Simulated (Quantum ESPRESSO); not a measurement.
## Ni3Sn2S2: parallel and opposed starts

Does Ni3Sn2S2 prefer parallel or opposed moments, or none?

Calculated with Quantum ESPRESSO 7.5; PBE; plane waves with GBRV 1.5 PBE potentials, no spin-orbit coupling.

## 1. The structure

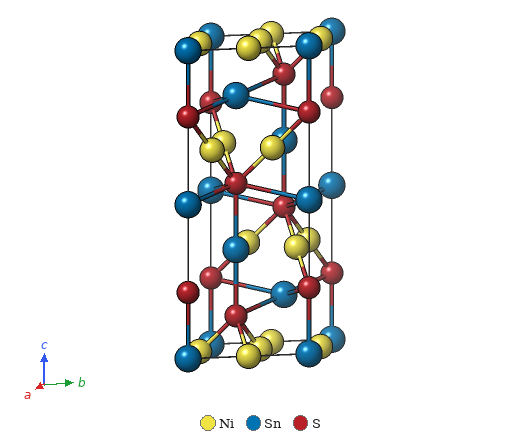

Start, viewed slightly off an axis; nickel yellow, tin blue, sulfur red. This picture shows the conventional cell, with its axes. Bonds to atoms that aren't drawn are left out. Some periodic images of atoms are drawn too.

The cell comes from the Crystallography Open Database.

## 2. Start 1: ferro +++

The signs are those of the starting moments on the seeded atoms, the atoms that are given a moment.

Contents of pw.in:

```
&CONTROL
  calculation = 'scf'
  prefix = 'pwscf'
  outdir = './tmp'
  pseudo_dir = './pseudo'
  disk_io = 'nowf'
  tprnfor = .true.
  tstress = .true.
/
&SYSTEM
  ibrav = 0
  celldm(1) = 8
  nat = 7
  ntyp = 3
  ecutwfc = 40
  ecutrho = 280
  nbnd = 61
  occupations = 'smearing'
  smearing = 'fd'
  degauss = 0.00734986
  nspin = 2
  starting_magnetization(1) = 0.0556
  starting_magnetization(2) = 0
  starting_magnetization(3) = 0
/
&ELECTRONS
  conv_thr = 1.4d-08
  electron_maxstep = 150
  mixing_beta = 0.3
/
ATOMIC_SPECIES
Ni     58.6934 ni_pbe_v1.4.uspp.F.UPF
Sn    118.7100 sn_pbe_v1.4.uspp.F.UPF
S      32.0600 s_pbe_v1.4.uspp.F.UPF
CELL_PARAMETERS alat
   0.6448038326665    0.3722776663536    1.0368775865059
  -0.6448038326665    0.3722776663536    1.0368775865059
   0.0000000000000   -0.7445553327309    1.0368775865059
ATOMIC_POSITIONS crystal
Ni      0.0000000000    0.5000000000    0.5000000000
Ni      0.5000000000    0.0000000000    0.5000000000
Ni      0.5000000000    0.5000000000    0.0000000000
Sn      0.5000000000    0.5000000000    0.5000000000
Sn      0.0000000000    0.0000000000    0.0000000000
S       0.2150000000    0.2150000000    0.2150000000
S       0.7850000000    0.7850000000    0.7850000000
K_POINTS automatic
8 8 8 0 0 0
```

Command:

```sh
$ OMP_NUM_THREADS=1 mpirun -n 4 pw.x -nk 4 -in pw.in > pw.out
```

What it wrote:

```text
Program PWSCF v.7.5 starts

     Message from routine setup:
     using ibrav=0 with symmetry is DISCOURAGED, use correct ibrav instead

     K-points division:     npool     =       4
     Subspace diagonalization in iterative solution of the eigenvalue problem:

     G-vector sticks info
     --------------------
     sticks:   dense  smooth     PW     G-vecs:    dense   smooth      PW
     Sum        2033    1155    353                60567    26127    4369

     Using Slab Decomposition

     bravais-lattice index     =            0
     lattice parameter (alat)  =       8.0000  a.u.
     unit-cell volume          =     764.6158 (a.u.)^3
     number of atoms/cell      =            7
     number of atomic types    =            3
     number of electrons       =        94.00
     number of Kohn-Sham states=           61
     kinetic-energy cutoff     =      40.0000  Ry
     charge density cutoff     =     280.0000  Ry
     scf convergence threshold =      1.4E-08
     mixing beta               =       0.3000
     number of iterations used =            8  plain     mixing
     Exchange-correlation=  SLA  PW   PBX  PBC
                           (   1   4   3   4   0   0   0)

     celldm(1)=   8.000000  celldm(2)=   0.000000  celldm(3)=   0.000000
     celldm(4)=   0.000000  celldm(5)=   0.000000  celldm(6)=   0.000000

     crystal axes: (cart. coord. in units of alat)
               a(1) = (   0.644804   0.372278   1.036878 )
               a(2) = (  -0.644804   0.372278   1.036878 )
               a(3) = (   0.000000  -0.744555   1.036878 )

     reciprocal axes: (cart. coord. in units 2 pi/alat)
               b(1) = (  0.775430  0.447695  0.321478 )
               b(2) = ( -0.775430  0.447695  0.321478 )
               b(3) = (  0.000000 -0.895389  0.321478 )

     PseudoPot. # 1 for Ni read from file:
     ni_pbe_v1.4.uspp.F.UPF
     Pseudo is Ultrasoft + core correction, Zval = 18.0
     Generated by new atomic code, or converted to UPF format
     Using radial grid of  865 points,  6 beta functions with:
                l(1) =   0
                l(2) =   0
                l(3) =   1
                l(4) =   1
                l(5) =   2
                l(6) =   2
     Q(r) pseudized with 10 coefficients,  rinner =    0.980   0.980   0.980
                                                       0.980   0.980

     PseudoPot. # 2 for Sn read from file:
     sn_pbe_v1.4.uspp.F.UPF
     Pseudo is Ultrasoft + core correction, Zval = 14.0
     Generated by new atomic code, or converted to UPF format
     Using radial grid of  891 points,  6 beta functions with:
                l(1) =   0
                l(2) =   0
                l(3) =   1
                l(4) =   1
                l(5) =   2
                l(6) =   2
     Q(r) pseudized with  8 coefficients,  rinner =    1.350   1.350   1.350
                                                       1.350   1.350

     PseudoPot. # 3 for S  read from file:
     s_pbe_v1.4.uspp.F.UPF
     Pseudo is Ultrasoft + core correction, Zval =  6.0
     Generated by new atomic code, or converted to UPF format
     Using radial grid of  907 points,  6 beta functions with:
                l(1) =   0
                l(2) =   0
                l(3) =   1
                l(4) =   1
                l(5) =   2
                l(6) =   2
     Q(r) pseudized with  8 coefficients,  rinner =    1.300   1.300   1.300
                                                       1.300   1.300

     atomic species   valence    mass     pseudopotential
     Ni               18.00    58.69340     Ni( 1.00)
     Sn               14.00   118.71000     Sn( 1.00)
     S                 6.00    32.06000     S ( 1.00)

     Starting magnetic structure
     atomic species   magnetization
     Ni              0.056
     Sn              0.000
     S               0.000

     12 Sym. Ops., with inversion, found

   Cartesian axes

     site n.     atom                  positions (alat units)
         1        Ni     tau(   1) = (  -0.3224019  -0.1861388   1.0368776  )
         2        Ni     tau(   2) = (   0.3224019  -0.1861388   1.0368776  )
         3        Ni     tau(   3) = (   0.0000000   0.3722777   1.0368776  )
         4        Sn     tau(   4) = (   0.0000000  -0.0000000   1.5553164  )
         5        Sn     tau(   5) = (   0.0000000   0.0000000   0.0000000  )
         6        S      tau(   6) = (   0.0000000  -0.0000000   0.6687860  )
         7        S      tau(   7) = (  -0.0000000  -0.0000000   2.4418467  )

     number of k points=    65  Fermi-Dirac smearing, width (Ry)=  0.0073
                       cart. coord. in units 2pi/alat
        k(    1) = (   0.0000000   0.0000000   0.0000000), wk =   0.0019531
        k(    2) = (   0.0000000  -0.1119236   0.0401848), wk =   0.0117188
        k(    3) = (   0.0000000  -0.2238473   0.0803695), wk =   0.0117188
        k(    4) = (   0.0000000  -0.3357709   0.1205543), wk =   0.0117188
        k(    5) = (   0.0000000   0.4476945  -0.1607390), wk =   0.0058594
        [... 60 further k-points ...]

     Dense  grid:    60567 G-vectors     FFT dimensions: (  60,  60,  60)

     Smooth grid:    26127 G-vectors     FFT dimensions: (  45,  45,  45)

     Check: negative core charge=   -0.000007
     Generating pointlists ...
     new r_m :   0.2160 (alat units)  1.7276 (a.u.) for type    1
     new r_m :   0.2633 (alat units)  2.1062 (a.u.) for type    2
     new r_m :   0.2160 (alat units)  1.7276 (a.u.) for type    3

     Initial potential from superposition of free atoms

     starting charge      85.9998, renormalised to      94.0000
     Starting wfcs are   65 randomized atomic wfcs

     Self-consistent Calculation

     iteration #  1     ecut=    40.00 Ry     beta= 0.30
     Davidson diagonalization with overlap
     ethr =  1.00E-02,  avg # of iterations =  7.5

     total energy              =   -1347.08306541 Ry
     estimated scf accuracy    <     152.13209221 Ry

     total magnetization       =     0.41 Bohr mag/cell
     absolute magnetization    =     0.48 Bohr mag/cell

     iteration #  2     ecut=    40.00 Ry     beta= 0.30
     Davidson diagonalization with overlap
     ethr =  1.00E-02,  avg # of iterations =  3.3

     total energy              =   -1395.51774687 Ry
     estimated scf accuracy    <      70.40636165 Ry

     total magnetization       =     0.14 Bohr mag/cell
     absolute magnetization    =     0.16 Bohr mag/cell

     iteration #  3     ecut=    40.00 Ry     beta= 0.30
     Davidson diagonalization with overlap
     ethr =  1.00E-02,  avg # of iterations =  2.0

     total energy              =   -1393.72829637 Ry
     estimated scf accuracy    <      14.54285417 Ry

     total magnetization       =     0.09 Bohr mag/cell
     absolute magnetization    =     0.17 Bohr mag/cell

     [... further iterations left out ...]

     iteration # 14     ecut=    40.00 Ry     beta= 0.30
     Davidson diagonalization with overlap
     ethr =  6.10E-08,  avg # of iterations =  1.4

     total energy              =   -1396.69510239 Ry
     estimated scf accuracy    <       0.00000091 Ry

     total magnetization       =     0.00 Bohr mag/cell
     absolute magnetization    =     0.00 Bohr mag/cell

     iteration # 15     ecut=    40.00 Ry     beta= 0.30
     Davidson diagonalization with overlap
     ethr =  9.68E-10,  avg # of iterations =  4.2

     total energy              =   -1396.69510301 Ry
     estimated scf accuracy    <       0.00000073 Ry

     total magnetization       =     0.00 Bohr mag/cell
     absolute magnetization    =     0.00 Bohr mag/cell

     iteration # 16     ecut=    40.00 Ry     beta= 0.30
     Davidson diagonalization with overlap
     ethr =  7.72E-10,  avg # of iterations =  1.8

     total energy              =   -1396.69510324 Ry
     estimated scf accuracy    <       0.00000003 Ry

     total magnetization       =     0.00 Bohr mag/cell
     absolute magnetization    =     0.00 Bohr mag/cell

     iteration # 17     ecut=    40.00 Ry     beta= 0.30
     Davidson diagonalization with overlap
     ethr =  2.69E-11,  avg # of iterations =  4.4

     Magnetic moment per site  (integrated on atomic sphere of radius R)
     atom   1 (R=0.216)  charge= 16.1312  magn=  0.0001
     atom   2 (R=0.216)  charge= 16.1312  magn=  0.0001
     atom   3 (R=0.216)  charge= 16.1312  magn=  0.0001
     atom   4 (R=0.263)  charge= 11.4006  magn=  0.0000
     atom   5 (R=0.263)  charge= 11.4117  magn=  0.0000
     atom   6 (R=0.216)  charge=  3.5681  magn=  0.0001
     atom   7 (R=0.216)  charge=  3.5681  magn=  0.0001

     End of self-consistent calculation

     Number of k-points >= 100: set verbosity='high' to print the bands.

     the Fermi energy is    13.2385 ev

!    total energy              =   -1396.69510338 Ry
     estimated scf accuracy    <          4.7E-09 Ry
     smearing contrib. (-TS)   =      -0.00909924 Ry
     internal energy E=F+TS    =   -1396.68600414 Ry

     The total energy is F=E-TS. E is the sum of the following terms:
     one-electron contribution =    -952.79087526 Ry
     hartree contribution      =     533.53676862 Ry
     xc contribution           =    -210.00072037 Ry
     ewald contribution        =    -767.43117712 Ry

     total magnetization       =     0.00 Bohr mag/cell
     absolute magnetization    =     0.00 Bohr mag/cell

     convergence has been achieved in  17 iterations

     Forces acting on atoms (cartesian axes, Ry/au):

     atom    1 type  1   force =    -0.00000000   -0.00000000   -0.00000000
     atom    2 type  1   force =     0.00000000    0.00000000    0.00000000
     atom    3 type  1   force =    -0.00000000   -0.00000000   -0.00000000
     atom    4 type  2   force =    -0.00000000    0.00000000    0.00000000
     atom    5 type  2   force =    -0.00000000   -0.00000000    0.00000000
     atom    6 type  3   force =     0.00000000    0.00000000    0.02704600
     atom    7 type  3   force =     0.00000000    0.00000000   -0.02704600

     Total force =     0.038249     Total SCF correction =     0.000025

     Computing stress (Cartesian axis) and pressure

          total   stress  (Ry/bohr**3)                   (kbar)     P=       -5.50
  -0.00002707  -0.00000000   0.00000000           -3.98       -0.00        0.00
   0.00000000  -0.00002707  -0.00000000            0.00       -3.98       -0.00
  -0.00000000  -0.00000000  -0.00005805           -0.00       -0.00       -8.54

=------------------------------------------------------------------------------=
   JOB DONE.
=------------------------------------------------------------------------------=
```

Wall time 5.5 min (4 MPI ranks of Arm Neoverse V1, shared host); peak memory 0.94 GiB.

Spin moment in the atom's sphere by atom:

```
atom  spin moment in the atom's sphere (μB)
 Ni1                                 0.0001
 Ni2                                 0.0001
 Ni3                                 0.0001
 Sn4                                 0.0000
 Sn5                                 0.0000
  S6                                 0.0001
  S7                                 0.0001
```

Numbers from this step:

```yaml
smearing_term_ts: 0.1238 eV
pressure: -0.5501 GPa
magnetization: 0 μB
absolute_magnetization: 0 μB
final_state: non-magnetic
```

[end of part 1 of 3]

[Logs and program files are shortened in this print: banners, set-up blocks, solver, clock and traceback lines can be left out without a mark of their own.]

[Logs are printed without paths, hosts, clocks, repeated set-up lines and the standing remarks that a program may print on its own settings, such as how far it seeks lower states.]

[Hosts, paths, dates, database ids (printed as entryN), source tags and the programs' standing remarks are cut or masked in the printed files.]

[Where a cell is said to come from a database of computed structures, the database is the Materials Project.]
